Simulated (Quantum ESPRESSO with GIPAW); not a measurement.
# 17O and 181Ta NMR of Ta2O5, calculated

Aim: the magnetic shielding of every site in Ta2O5.

Method: DFT, PBEsol, plane-wave PAW (pslibrary 1.0.0 recipes), scalar-relativistic, GIPAW; a patched development version of the program, in Quantum ESPRESSO with GIPAW 8.0dev (patched build).

**1. Set-up**

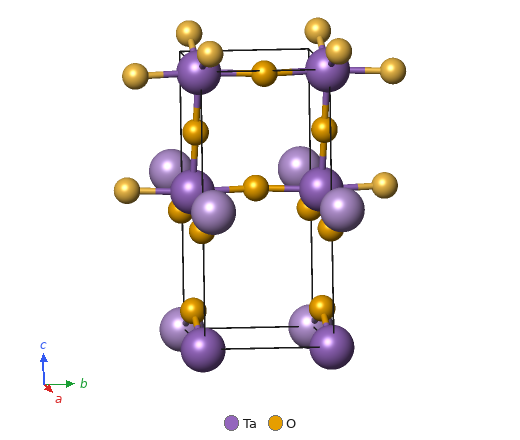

The starting structure, seen slightly off an axis (tantalum purple, oxygen orange). Some periodic images of atoms are drawn too.

The cell is a computed entry of the Materials Project; it need not be the form that is stable at ambient conditions.

This structure had its atoms relaxed beforehand (DFT, PBEsol, plane-wave PAW (pslibrary 1.0.0 recipes), Quantum ESPRESSO with GIPAW), starting from the database entry, since shieldings follow bond lengths closely.

**2. The SCF step**

GIPAW is a response on top of the ground state, so the wavefunctions come first. Their errors pass straight into the induced current, hence the tight threshold. No empty states are asked for: the response is solved without them. The mesh has a spacing of 0.28 Å⁻¹ at most. The PAW files were made with ld1.x from the pslibrary 1.0.0 recipes, with GIPAW reconstruction switched on.

File scf.in:

```
&control
  calculation = 'scf'
  prefix = 'x'
  outdir = './tmp/'
  pseudo_dir = './'
/
&system
  ibrav = 0
  nat = 7
  ntyp = 2
  ecutwfc = 55
  ecutrho = 330
  nbnd = 28
/
&electrons
  conv_thr = 1.0d-10
  mixing_beta = 0.7
  electron_maxstep = 100
/
ATOMIC_SPECIES
  Ta 180.948 Ta.pbesol-spn-kjpaw_psl.1.0.0-gipaw.UPF
  O 15.999 O.pbesol-n-kjpaw_psl.1.0.0-gipaw.UPF
CELL_PARAMETERS angstrom
  3.40078068 0.00000000 0.00000000
  -0.00806095 3.86024874 0.00000000
  -0.69986256 -0.10829022 8.18171182
ATOMIC_POSITIONS crystal
  Ta 0.54760563 0.99391401 0.53466067
  Ta 0.86376425 0.00622120 0.98822093
  O 0.70700422 -0.00008408 0.76133091
  O 1.00625654 0.99064509 0.42799222
  O 0.40468800 0.00932579 0.09476876
  O 0.49831549 0.49385410 0.54005202
  O 0.91236587 0.50612389 0.98297447
K_POINTS automatic
  7 6 3 0 0 0
```

Started as:

```sh
$ mpirun -np 8 pw.x -nk 8 -in scf.in > scf.out
```

Log:

```text
bravais-lattice index     =            0
     lattice parameter (alat)  =       6.4265  a.u.
     unit-cell volume          =     724.8276 (a.u.)^3
     number of atoms/cell      =            7
     number of atomic types    =            2
     number of electrons       =        56.00
     number of Kohn-Sham states=           28
     kinetic-energy cutoff     =      55.0000  Ry
     charge density cutoff     =     330.0000  Ry
     scf convergence threshold =      1.0E-10
     mixing beta               =       0.7000
     number of iterations used =            8  plain     mixing
     Exchange-correlation= SLA-PW-PSX-PSC
                           (   1   4  10   8   0   0   0)
[...]
Ta               13.00   180.94800     Ta( 1.00)
     O                 6.00    15.99900     O ( 1.00)

     No symmetry found
[...]
number of k points=    64
[...]
Dense  grid:    73349 G-vectors     FFT dimensions: (  40,  45,  90)

     Smooth grid:    39911 G-vectors     FFT dimensions: (  32,  36,  75)

     Check: negative core charge=   -0.000002

     Initial potential from superposition of free atoms

     starting charge      55.9985, renormalised to      56.0000
     Starting wfcs are   40 randomized atomic wfcs

     Self-consistent Calculation

     iteration #  1     ecut=    55.00 Ry     beta= 0.70
     Davidson diagonalization with overlap
     ethr =  1.00E-02,  avg # of iterations =  1.9

     total energy              =   -1640.39810536 Ry
     estimated scf accuracy    <       3.09944760 Ry

     iteration #  2     ecut=    55.00 Ry     beta= 0.70
     Davidson diagonalization with overlap
     ethr =  5.53E-03,  avg # of iterations =  8.8

     total energy              =   -1641.52156197 Ry
     estimated scf accuracy    <       5.02437078 Ry

     iteration #  3     ecut=    55.00 Ry     beta= 0.70
     Davidson diagonalization with overlap
     ethr =  5.53E-03,  avg # of iterations =  2.2

     total energy              =   -1641.11642554 Ry
     estimated scf accuracy    <       1.39386981 Ry

[...]
total energy              =   -1642.25818710 Ry
[...]
iteration # 58     ecut=    55.00 Ry     beta= 0.70
     Davidson diagonalization with overlap
     ethr =  6.33E-12,  avg # of iterations =  2.3

     total energy              =   -1642.25818710 Ry
     estimated scf accuracy    <          1.4E-09 Ry

     iteration # 59     ecut=    55.00 Ry     beta= 0.70
     Davidson diagonalization with overlap
     ethr =  2.53E-12,  avg # of iterations =  6.7

     End of self-consistent calculation
     [one-electron energies left out]

!    total energy              =   -1642.25818710 Ry
     total all-electron energy =    -63152.001109 Ry
     estimated scf accuracy    <          8.6E-11 Ry

     The total energy is the sum of the following terms:
     one-electron contribution =    -205.33996714 Ry
     hartree contribution      =     127.47631461 Ry
     xc contribution           =    -117.57512234 Ry
     ewald contribution        =    -239.30174696 Ry
     one-center paw contrib.   =   -1207.51766526 Ry

     convergence has been achieved in  59 iterations
[...]
JOB DONE.
```

It took 1.9 min on 8 MPI ranks of Arm Neoverse V2, shared host; peak memory 1.4 GiB; 15 min of CPU time.

It converged in 59 cycles to an estimated accuracy of 9e-11 Ry, on 64 irreducible k-points.

**3. GIPAW: job nmr**

The job finds the current that a weak uniform field induces (applied as a long wave, q_gipaw) and the field that this current makes at each nucleus. On atoms with p or d valence electrons much of the paramagnetic part arises close to the nucleus, where the PAW partial waves rebuild the true states. pawproj makes the reconstruction use the PAW data sets' own projectors.

File nmr.in:

```
&inputgipaw
  job = 'nmr'
  prefix = 'x'
  tmp_dir = './tmp/'
  restart_mode = 'from_scratch'
  verbosity = 'low'
  q_gipaw = 0.01
  spline_ps = .true.
  conv_threshold = 1.0d-11
  use_nmr_macroscopic_shape = .false.
  pawproj(1) = .true.
  pawproj(2) = .true.
/
```

Started as:

```sh
$ mpirun -np 8 gipaw.x -in nmr.in > nmr.out
```

Log:

```text
[banner, memory and clock lines left out]
[a note of our patched build left out]

     Parallelizing q-star over 1 images

     IMPORTANT: XC functional enforced from input :
     Exchange-correlation= PBESOL
                           (   1   4  10   8   0   0   0)
     Any further DFT definition will be discarded
     Please, verify this is what you really want

     Check: negative core charge=   -0.000002
[...]
alpha_pv=    135.1459 eV

     spline_ps is .false., expect some extrapolation errors

     q-space interpolation up to    66.00 Rydberg

     GIPAW job: nmr
     NMR macroscopic correction: no
[...]
Computing the magnetic susceptibility     isolve=0    ethr=  0.1000E-10
     Starting from scratch
     k-point #    1 of    64      pool #  1    cpu time:       0.7
[...]
End of magnetic susceptibility calculation

     f-sum rule (1st term):
           -59.0991         -0.0002         -0.0029
            -0.0002        -59.0248          0.0001
            -0.0031          0.0001        -59.1252

     f-sum rule (2nd term):
            -1.5470          0.0002          0.0029
             0.0001         -1.5882         -0.0001
             0.0031         -0.0001         -1.5183

     f-sum rule (should be   -60.6412):
           -60.6461         -0.0001          0.0000
            -0.0001        -60.6130          0.0000
             0.0000          0.0000        -60.6435

[... susceptibilities left out ...]
     Contributions to the NMR chemical shifts: -------------------------------

     Macroscopic shape contribution in ppm:                    0.00
             0.0000          0.0000          0.0000
             0.0000          0.0000          0.0000
             0.0000          0.0000          0.0000

     Core contribution in ppm:

     Atom  1  Ta  pos: (  0.435219  1.111173  1.286305)  core sigma:        9173.71
     Atom  2  Ta  pos: (  0.660379 -0.024406  2.377495)  core sigma:        9173.71
     Atom  3  O   pos: (  0.550327 -0.024338  1.831635)  core sigma:         270.50
     Atom  4  O   pos: (  0.915830  1.110859  1.029678)  core sigma:         270.50
     Atom  5  O   pos: (  0.385163  0.007568  0.227998)  core sigma:         270.50
     Atom  6  O   pos: (  0.386005  0.543380  1.299275)  core sigma:         270.50
     Atom  7  O   pos: (  0.708875  0.543204  2.364873)  core sigma:         270.50

     Bare contribution in ppm:

     Atom  1  Ta  pos: (  0.435219  1.111173  1.286305)  bare sigma:         -14.69
[...]
Atom  2  Ta  pos: (  0.660379 -0.024406  2.377495)  bare sigma:         -14.70
[...]
Atom  3  O   pos: (  0.550327 -0.024338  1.831635)  bare sigma:         -41.35
[...]
Atom  4  O   pos: (  0.915830  1.110859  1.029678)  bare sigma:         -62.62
[...]
Atom  5  O   pos: (  0.385163  0.007568  0.227998)  bare sigma:         -62.51
[...]
Atom  6  O   pos: (  0.386005  0.543380  1.299275)  bare sigma:         -68.71
[...]
Atom  7  O   pos: (  0.708875  0.543204  2.364873)  bare sigma:         -68.79
[...]
Diamagnetic contribution in ppm:

     Atom  1  Ta  pos: (  0.435219  1.111173  1.286305)  dia sigma:         -73.53
[...]
Atom  2  Ta  pos: (  0.660379 -0.024406  2.377495)  dia sigma:         -73.53
[...]
Atom  3  O   pos: (  0.550327 -0.024338  1.831635)  dia sigma:          17.79
[...]
Atom  4  O   pos: (  0.915830  1.110859  1.029678)  dia sigma:          17.56
[...]
Atom  5  O   pos: (  0.385163  0.007568  0.227998)  dia sigma:          17.56
[...]
Atom  6  O   pos: (  0.386005  0.543380  1.299275)  dia sigma:          17.59
[...]
Atom  7  O   pos: (  0.708875  0.543204  2.364873)  dia sigma:          17.59
[...]
Paramagnetic contribution in ppm:

     Atom  1  Ta  pos: (  0.435219  1.111173  1.286305)  para sigma:       -8246.00
[...]
Atom  2  Ta  pos: (  0.660379 -0.024406  2.377495)  para sigma:       -8248.18
[...]
Atom  3  O   pos: (  0.550327 -0.024338  1.831635)  para sigma:        -162.34
[...]
Atom  4  O   pos: (  0.915830  1.110859  1.029678)  para sigma:        -218.29
[...]
Atom  5  O   pos: (  0.385163  0.007568  0.227998)  para sigma:        -218.04
[...]
Atom  6  O   pos: (  0.386005  0.543380  1.299275)  para sigma:        -231.38
[...]
Atom  7  O   pos: (  0.708875  0.543204  2.364873)  para sigma:        -231.59
[...]
Paramagnetic US occ-occ contribution in ppm:

     Atom  1  Ta  pos: (  0.435219  1.111173  1.286305)  para_oo sigma:         -51.26
[...]
Atom  2  Ta  pos: (  0.660379 -0.024406  2.377495)  para_oo sigma:         -51.29
[...]
Atom  3  O   pos: (  0.550327 -0.024338  1.831635)  para_oo sigma:           0.29
[...]
Atom  4  O   pos: (  0.915830  1.110859  1.029678)  para_oo sigma:           0.42
[...]
Atom  5  O   pos: (  0.385163  0.007568  0.227998)  para_oo sigma:           0.42
[...]
Atom  6  O   pos: (  0.386005  0.543380  1.299275)  para_oo sigma:           1.21
[...]
Atom  7  O   pos: (  0.708875  0.543204  2.364873)  para_oo sigma:           1.21
[...]
Paramagnetic US L_R Q_R contribution in ppm:

     Atom  1  Ta  pos: (  0.435219  1.111173  1.286305)  para_lq sigma:        2185.47
[...]
Atom  2  Ta  pos: (  0.660379 -0.024406  2.377495)  para_lq sigma:        2185.29
[...]
Atom  3  O   pos: (  0.550327 -0.024338  1.831635)  para_lq sigma:        -211.93
[...]
Atom  4  O   pos: (  0.915830  1.110859  1.029678)  para_lq sigma:        -212.09
[...]
Atom  5  O   pos: (  0.385163  0.007568  0.227998)  para_lq sigma:        -212.08
[...]
Atom  6  O   pos: (  0.386005  0.543380  1.299275)  para_lq sigma:        -211.23
[...]
Atom  7  O   pos: (  0.708875  0.543204  2.364873)  para_lq sigma:        -211.21
[...]
Total NMR chemical shifts in ppm: ---------------------------------------
     (adopting the Simpson convention for anisotropy and asymmetry)-----------

     Atom  1  Ta  pos: (  0.435219  1.111173  1.286305)  Total sigma:        2973.70
          3359.6914         -2.5935       -323.9973
            -3.8276       2672.2819          0.4107
          -259.0466          0.0263       2889.1309

     Ta      1    anisotropy:    788.01    eta:    0.1476
[...]
Atom  2  Ta  pos: (  0.660379 -0.024406  2.377495)  Total sigma:        2971.31
          3359.2192         -2.4470       -320.0196
            -3.1448       2664.3045          0.3329
          -255.5866          0.0158       2890.3926

     Ta      2    anisotropy:    787.04    eta:    0.1703
[...]
Atom  3  O   pos: (  0.550327 -0.024338  1.831635)  Total sigma:        -127.04
          -265.7514          0.7746         79.0099
             0.6925       -204.0088          0.2728
            86.8344         -0.2083         88.6328

     O       3    anisotropy:    351.18    eta:    0.3426
[...]
Atom  4  O   pos: (  0.915830  1.110859  1.029678)  Total sigma:        -204.53
             5.6204          0.4893        -83.9892
             0.5985       -379.6212          0.0212
          -105.3537         -0.0464       -239.5779

     O       4    anisotropy:    363.67    eta:    0.4444
[...]
Atom  5  O   pos: (  0.385163  0.007568  0.227998)  Total sigma:        -204.16
             5.9280          0.4843        -82.7032
             0.5718       -378.7871          0.0322
          -103.7533         -0.1620       -239.6120

     O       5    anisotropy:    362.21    eta:    0.4464
[...]
Atom  6  O   pos: (  0.386005  0.543380  1.299275)  Total sigma:        -222.02
          -411.3904         -0.8429         12.2607
            -0.8383         82.3808          0.0667
            41.3010          0.3840       -337.0412

     O       6    anisotropy:    456.60    eta:    0.3010
[...]
Atom  7  O   pos: (  0.708875  0.543204  2.364873)  Total sigma:        -222.29
          -411.4273         -0.5304         11.9205
            -0.6456         82.4440         -0.0049
            40.9809          0.4486       -337.8751

     O       7    anisotropy:    457.10    eta:    0.2973
[...]
```

Elapsed: 15 min, on 8 MPI ranks; peak memory 0.62 GiB; 1.9 h of CPU time.

The f-sum rule is met to 0.028 of 60.6 (0.05 %). Converged shieldings require that this miss be small, but a small miss does not prove them.

From the symmetric part of each tensor, with principal values σ11 ≤ σ22 ≤ σ33: σ_iso is their mean, the span is σ33 − σ11 and the skew 3(σ_iso − σ22)/span. (gipaw.x prints an anisotropy in another convention.)

| site | atom no. | atoms in cell | σ_iso (ppm) | span (ppm) | skew |
| --- | --- | --- | --- | --- | --- |
| Ta(1) | 1 | 1 | 2974 | 827 | 0.81 |
| Ta(2) | 2 | 1 | 2971 | 832 | 0.79 |
| O(1) | 3 | 1 | -127.0 | 391.3 | 0.59 |
| O(2) | 4 | 1 | -204.5 | 417.5 | 0.48 |
| O(3) | 5 | 1 | -204.2 | 416.1 | 0.48 |
| O(4) | 6 | 1 | -222.0 | 502.4 | 0.64 |
| O(5) | 7 | 1 | -222.3 | 502.4 | 0.64 |

The macroscopic shape term is switched off. For a spherical sample the valence susceptibility of this run would add about 2 ppm to every site, a rough estimate, since the susceptibility converges slowly and lacks part of the PAW terms. Differences within the crystal don't depend on it, but shieldings of different compounds can't be compared to better than a few ppm without it.

In this run the largest span among the lighter atoms is that of O(4) (site symmetry 1), with principal values -420.0, -328.4 and 82.4 ppm.

How the isotropic values are made up (ppm). The core part is that of the free atom's core; bare is the current of the smooth valence states; the last two are what the PAW spheres add to the diamagnetic and the paramagnetic current:

| site | core | bare | reconstruction, dia | reconstruction, para |
| --- | --- | --- | --- | --- |
| Ta(1) | 9173.7 | -14.7 | -73.5 | -6111.8 |
| Ta(2) | 9173.7 | -14.7 | -73.5 | -6114.2 |
| O(1) | 270.5 | -41.4 | 17.8 | -374.0 |
| O(2) | 270.5 | -62.6 | 17.6 | -430.0 |
| O(3) | 270.5 | -62.5 | 17.6 | -429.7 |
| O(4) | 270.5 | -68.7 | 17.6 | -441.4 |
| O(5) | 270.5 | -68.8 | 17.6 | -441.6 |

17O and 181Ta also have a quadrupolar coupling here. It is not given: on PAW files the efg job of this gipaw.x leaves out the augmentation charge of neighbouring atoms and can miss by tens of per cent.

**4. Sites, surroundings and shifts**

Covalently bonded atoms count as neighbours within 1.18 times the sum of their radii. Otherwise a cation's neighbours lie within 1.2 times its shortest bond (1.3 for large cations, each anion's radius taken off where they differ), and an anion's are the cations that count it.

| site | atom no. | atoms in cell | surroundings | bonds (Å) | σ_iso (ppm) |
| --- | --- | --- | --- | --- | --- |
| Ta(1) | 1 | 1 | TaO5 | 1.85 to 1.97 | 2974 |
| Ta(2) | 2 | 1 | TaO5 | 1.85 to 1.97 | 2971 |
| O(1) | 3 | 1 | bound to Ta2 | 1.894 | -127.0 |
| O(2) | 4 | 1 | bound to Ta2 | 1.85 to 1.97 | -204.5 |
| O(3) | 5 | 1 | bound to Ta2 | 1.85 to 1.97 | -204.2 |
| O(4) | 6 | 1 | bound to Ta2 | 1.938 | -222.0 |
| O(5) | 7 | 1 | bound to Ta2 | 1.938 | -222.3 |

The 2 Ta sites spread over 2 ppm in shielding, from Ta(2) (least shielded) to Ta(1). The 5 O sites spread over 95.2 ppm in shielding, from O(5) (least shielded) to O(1).

**5. Summary of results**

```
17O shielding without shape term   : -222.3, -222.0, -204.5, -204.2, -127.0 ppm
181Ta shielding without shape term : 2971, 2974 ppm
```

**Reading.** 17O has 5 sites, in the ratio 1:1:1:1:1: O(5) (bound to Ta2) at a shielding of -222.3, O(4) (bound to Ta2) at a shielding of -222.0, O(2) (bound to Ta2) at a shielding of -204.5, O(3) (bound to Ta2) at a shielding of -204.2 and O(1) (bound to Ta2) at a shielding of -127.0 ppm, shape term left out. A shift needs a reference, δ = σ_ref − σ, fixed on measured compounds; for 17O of this kind at this level too few were at hand, or they scattered too widely about a line, so none is given. No sound run at another cutoff or mesh is at hand, so convergence rests on the f-sum rule and on experience with these files. Spin-orbit coupling is missing, which matters for Ta and for the light atoms bound to such centres. The scalar-relativistic files are used with non-relativistic response operators, which weighs most on the heavy atoms' own shieldings. This build of gipaw.x prints that it is not audited and that its numbers are no references by themselves. It also reports spline_ps as false although the input sets it; why was not traced. pw.x warned of eigenvalues not converged in some cycles of 1 ground-state run, which then met the threshold.

[Banner, clock, file and message-heading lines were taken out of the pw.x and gipaw.x logs.]

[Logs are printed without paths, hosts, clocks, repeated set-up lines and the standing remarks that a program may print on its own settings, such as how far it seeks lower states.]

[Hosts, paths, dates, database ids (printed as entryN), source tags and the programs' standing remarks are cut or masked in the printed files.]

[Where no reference line passes its bar on scatter, no shift is given, so a measured shift of this compound may stand uncompared.]
